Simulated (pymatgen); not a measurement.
# X-ray and neutron powder patterns of Li₂ZnCl₄

Li₂ZnCl₄, cubic, space group Fd3̄m (No. 227), a = 10.346 Å. The two patterns below are simulations from the same structure, for Cu Kα₁ radiation (1.5406 Å) and neutrons of 2.52 Å (without magnetic scattering). The axis Q = 4π sin θ/λ doesn’t depend on the wavelength, so lines of the same planes stand at the same place.

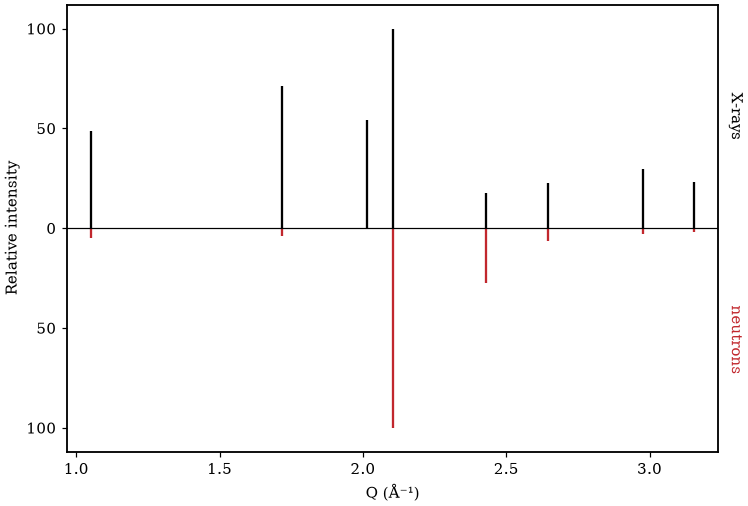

(222), at d = 2.987 Å, is the strongest line with both in the range shown. (220) goes from 71 % with X-rays to 4 % with neutrons. X-rays scatter from electrons, so Zn with 30 of them outweighs Li with 3, and the atoms' scattering falls off towards high Q. Neutrons scatter from nuclei, without such a fall-off, and with scattering lengths that have nothing to do with the number of electrons: 5.7 fm for Zn, 9.6 fm for Cl and −1.9 fm for Li. The negative sign of Li means a phase opposite to that of the other nuclei. The X-ray pattern was computed with B factors of 0.5 to 0.9 Å², the neutron pattern with the atoms at rest. Both patterns are scaled to their strongest line in the range shown; lines under about 1 % are missing.

What the underlying runs cost (pymatgen, Li2ZnCl4), all on 1 thread of Arm Neoverse V2, shared host:

| run | wall time |
| --- | --- |
| X-ray powder pattern | 1.6 s |
| neutron powder pattern | 1.3 s |
